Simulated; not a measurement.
**A series of single points on Ni₃Pt**

System: Ni₃Pt (Pm-3m, 4 atoms in the cell).
Method: Kohn-Sham DFT of a periodic cell, PBEsol, all-electron LAPW, scalar-relativistic, spin-polarised.

The 7 runs differ only in the geometry, by an even scaling of the cell at fixed fractional positions. The structure derives from a Materials Project entry.

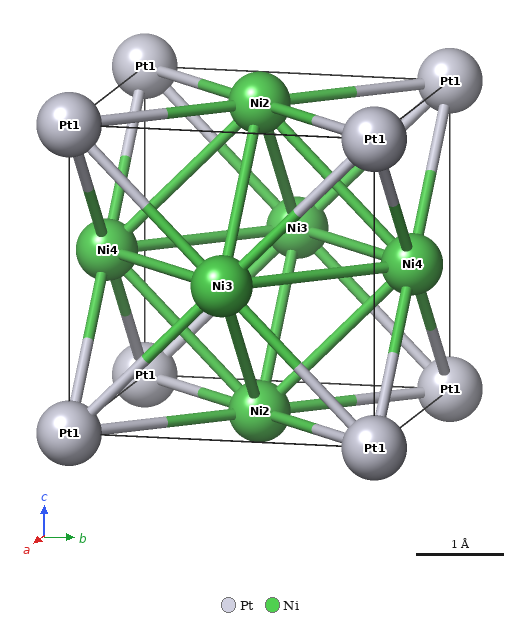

Figure 1. The structure of run 4 (ball-and-stick view of the cell of the calculation, seen slightly off an axis; atoms are numbered from 1 in the order of the input). An atom can appear more than once, as a periodic image.

**Input of run 4**
```yaml
crystal:
  lattice:
    - [3.62456679, 0.0, 0.0]
    - [0.0, 3.62456679, 0.0]
    - [0.0, 0.0, 3.62456679]
  atoms:
    - { symbol: Pt, position: [0.0, 0.0, 0.0] }
    - { symbol: Ni, position: [0.5, 0.5, 0.0], spin: 1.0 }
    - { symbol: Ni, position: [0.0, 0.5, 0.5], spin: 1.0 }
    - { symbol: Ni, position: [0.5, 0.0, 0.5], spin: 1.0 }
kpoints:
  mp_grid: { grid: [7, 7, 7] }
scf:
  occupations: { method: fermi_dirac, width: 0.05 }
hamiltonian:
  xc: pbesol
  pseudopotentials: { kind: all_electron, lapw: { basis_error: 0.001 } }
magnetization:
  spin_polarized: true
output:
  forces: true
  stress: true
  eigenvalues: true
```

Command:
```bash
dft run input.yaml --threads 4 --pin off --max-ram 12288MiB --backend cpu --events-out ev --progress --plain --runs-dir out
```

Lattice vectors (Å) and fractional positions of run 4:
```
   3.624567    0.000000    0.000000
   0.000000    3.624567    0.000000
   0.000000    0.000000    3.624567
Pt  0.000000  0.000000  0.000000
Ni  0.500000  0.500000  0.000000
Ni  0.000000  0.500000  0.500000
Ni  0.500000  0.000000  0.500000
```

Run 6 differs from it as follows:
```diff
-    - [3.62456679, 0.0, 0.0]
-    - [0.0, 3.62456679, 0.0]
-    - [0.0, 0.0, 3.62456679]
+    - [3.6722639281, 0.0, 0.0]
+    - [0.0, 3.6722639281, 0.0]
+    - [0.0, 0.0, 3.6722639281]
```

**Results, with one run withheld**

| run | volume per atom (Å³) | free energy per atom, from the lowest run given (meV) | pressure (GPa) |
| --- | --- | --- | --- |
| 1 | 11.190 | 14.40 | 10.60 |
| 2 | 11.428 | 3.09 | 4.73 |
| 3 | 11.666 | 0.00 | −0.46 |
| 4 | 11.904 | 4.16 | −5.04 |
| 5 | 12.143 | 14.71 | −9.06 |
| 6 | 12.381 | ? | ? |
| 7 | 12.619 | 51.88 | −15.64 |

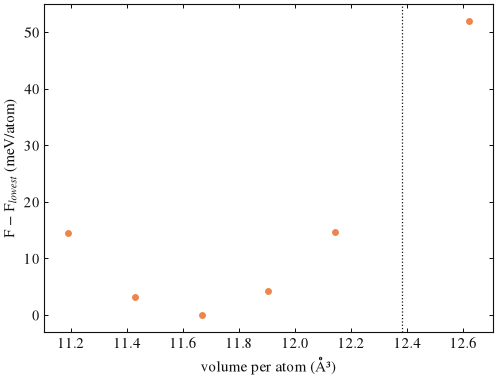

Figure 2. Free energy per atom of the runs given; the dotted line marks run 6.

Fit the runs given and predict run 6.

A cubic polynomial in V^(−2/3) (the Birch–Murnaghan form), fitted to the 6 runs given, misses them by at most 0.01 meV per atom. With x = V^(−2/3) − 0.19283 Å⁻², it reads F = 1.7 − 1883.8 x + 5.1027e+05 x² + 1.6875e+06 x³ (meV per atom). At run 6 it gives 30.84 meV per atom, and the run itself gives 30.85. The slope of the fit gives a pressure −dF/dV of −12.58 GPa there, and the run prints −12.58 GPa. The fit has its minimum at 11.644 Å³ per atom, where V d²F/dV² gives 241 GPa: the bulk modulus at this level, since symmetry fixes the shape and the positions.

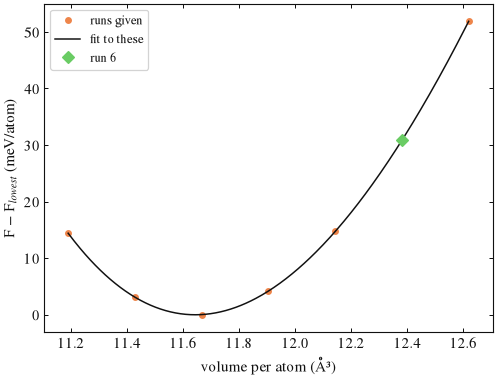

Figure 3. The fit and the withheld run.

**Output, shortened to warnings, some set-up lines, iterations and results (run 6)**
```
Basis set: ecut = 297.8442954305564 eV, 587 PW (Γ), exchange–correlation at level 2
Symmetry: 48 space group operations
k-points: 20 of 343
Initial density: superposition of atomic densities (chi_scale 0.1, normalization cell)
[...]
SCF iter   1: F=—  HF=-624864.820628 eV  |F-HF|=—  |Δ(HF+E_count)|=         —  Δρ=6.69e-2 (↑4.01e-2 ↓6.69e-2)  dr2=1.01e1  dr2_m=2.46e-1  M=1.474 μB ∫|m|=1.516 μB  β_m=0.30  …
SCF iter   2: F=—  HF=-624863.067592 eV  |F-HF|=—  |Δ(HF+E_count)|=    1.75e0  Δρ=1.01e-2 (↑1.01e-2 ↓6.34e-3)  dr2=1.49e-1  dr2_m=5.80e-3  M=2.505 μB ∫|m|=2.682 μB  β_m=0.27  …
SCF iter   3: F=—  HF=-624862.691089 eV  |F-HF|=—  |Δ(HF+E_count)|=   3.77e-1  Δρ=1.39e-2 (↑5.12e-3 ↓1.39e-2)  dr2=2.09e-1  dr2_m=2.82e-2  M=2.131 μB ∫|m|=2.302 μB  β_m=0.38  …
SCF iter   4: F=—  HF=-624862.707299 eV  |F-HF|=—  |Δ(HF+E_count)|=         —  Δρ=8.56e-3 (↑3.31e-3 ↓8.56e-3)  dr2=1.17e-1  dr2_m=7.08e-3  M=2.128 μB ∫|m|=2.342 μB  β_m=0.43  …
SCF iter   5: F=—  HF=-624862.687860 eV  |F-HF|=—  |Δ(HF+E_count)|=         —  Δρ=2.20e-3 (↑2.20e-3 ↓1.59e-3)  dr2=1.42e-2  dr2_m=2.72e-4  M=2.145 μB ∫|m|=2.414 μB  β_m=0.43  …
SCF iter   6: F=—  HF=-624862.687913 eV  |F-HF|=—  |Δ(HF+E_count)|=   5.21e-5  Δρ=1.82e-3 (↑1.82e-3 ↓1.38e-3)  dr2=1.09e-2  dr2_m=1.54e-4  M=2.155 μB ∫|m|=2.428 μB  β_m=0.71  …
SCF iter   7: F=—  HF=-624862.688441 eV  |F-HF|=—  |Δ(HF+E_count)|=   5.29e-4  Δρ=5.31e-4 (↑5.31e-4 ↓4.11e-4)  dr2=3.72e-4  dr2_m=3.14e-5  M=2.185 μB ∫|m|=2.469 μB  β_m=0.58  …
SCF iter   8: F=—  HF=-624862.687182 eV  |F-HF|=—  |Δ(HF+E_count)|=   1.26e-3  Δρ=1.19e-4 (↑1.16e-4 ↓1.19e-4)  dr2=6.09e-5  dr2_m=3.21e-7  M=2.199 μB ∫|m|=2.487 μB  β_m=0.72  …
SCF iter   9: F=—  HF=-624862.687204 eV  |F-HF|=—  |Δ(HF+E_count)|=   2.27e-5  Δρ=5.52e-5 (↑5.05e-5 ↓5.52e-5)  dr2=6.19e-6  dr2_m=4.96e-8  M=2.202 μB ∫|m|=2.491 μB  β_m=0.74  …
SCF iter  10: F=—  HF=-624862.687208 eV  |F-HF|=—  |Δ(HF+E_count)|=   3.49e-6  Δρ=4.51e-5 (↑3.20e-5 ↓4.51e-5)  dr2=4.16e-6  dr2_m=1.25e-7  M=2.201 μB ∫|m|=2.490 μB  β_m=0.54  …
SCF iter  11: F=—  HF=-624862.687203 eV  |F-HF|=—  |Δ(HF+E_count)|=   4.56e-6  Δρ=2.09e-5 (↑2.01e-5 ↓2.09e-5)  dr2=1.15e-6  dr2_m=4.64e-9  M=2.202 μB ∫|m|=2.490 μB  β_m=0.77  …
SCF iter  12: F=—  HF=-624862.687203 eV  |F-HF|=—  |Δ(HF+E_count)|=   2.46e-7  Δρ=4.91e-6 (↑4.91e-6 ↓4.73e-6)  dr2=8.90e-8  dr2_m=2.01e-10  M=2.202 μB ∫|m|=2.490 μB  β_m=0.77 …
SCF iter  13: F=-624862.687203 eV  HF=-624862.687203 eV  |F-HF|=1.05e-8  |Δ(HF+E_count)|=   4.94e-8  Δρ=2.07e-6 (↑2.07e-6 ↓1.98e-6)  dr2=1.20e-8  dr2_m=2.47e-11  M=2.202 μB …
SCF 1 converged in 13 iterations: F = -624862.687203 eV  dr2 = 1.20e-8
SCF converged after 13 iterations
Magnetization: 2.2018 μB (49.1009 up, 46.8991 down)
Absolute magnetization: 2.4901 μB (∫|ρ↑−ρ↓|)
Spin contamination: 0.0245 ħ² per cell (⟨S²⟩ above its minimum at these occupations)
Per-site moments (μB) at R_I (Å): [(0.2999272165478786, 1.3305225724165501), (0.6637429080237123, 1.2661601147561203), (0.6637429080237123, 1.2661601147561203), (0.6637429080237123, 1.2661601147561203)]
Free energy (F): -624862.687203 eV
Harris-Foulkes:  -624862.687203 eV  (|F-HF|=1.05e-8)
Internal energy: -624862.626385 eV  (E = F + TS)
E sigma→0 (E₀):  -624862.656794 eV
Entropy (-TS):   -0.060818 eV (-15.204 meV/atom)
Fermi energy:    20.506547 eV
--- Per-component energies (eV) ---
  E_band       = -4373.172994
  E_kinetic    = 694684.592526
  E_xc         = -14637.740236
  E_electrostatic = -1304909.478675  (all electrons and nuclei)
  E_smearing   = -0.060818  (= −TS)
  E_closure    = 0.000000  (closes the sum)
  E_atoms      = -624832.218081  (free atoms, spherical and without spin; not in F)
  Σ components = -624862.687203   (vs F -624862.687203, Δ=0.00e0)
  Basis errors (estimates in eV, not in F): energy 2.5e-4 per atom: plane waves 2.1e-4 (1.1e-4 summed), levels above the bands 1.1e-124, relativity 2.0e-8, radial functions 4.5e-5, core shells 3.7e-7; eigenvalues (radial functions only) 9.3e-7; not estimated: angular momenta, meshes, grids; target …
--- Forces (eV/Å), atoms counted from 1 ---
  atom   1  Pt     0.00000000    -0.00000000     0.00000000
  atom   2  Ni    -0.00000000    -0.00000000    -0.00000000
  atom   3  Ni     0.00000000     0.00000000     0.00000000
  atom   4  Ni    -0.00000000    -0.00000000     0.00000000
  max |Σ_I F_I| component: 7.56e-31 eV/Å
--- Stress (GPa, compression-positive) ---
      -12.578839       0.000000      -0.000000
        0.000000     -12.578839       0.000000
       -0.000000       0.000000     -12.578839
  P = ⅓ Tr σ = -12.5788 GPa (-125.788 kbar)
```

Notes: Spin–orbit coupling is left out, which matters for Pt.

Run times: 7 timed runs behind this (PBEsol single point; inputs of 4 atoms) needed 14 to 16 s of wall time each (median 15 s), on 4 threads of Intel Xeon Platinum 8488C (Sapphire Rapids). The hosts were shared, and the program was a development build.
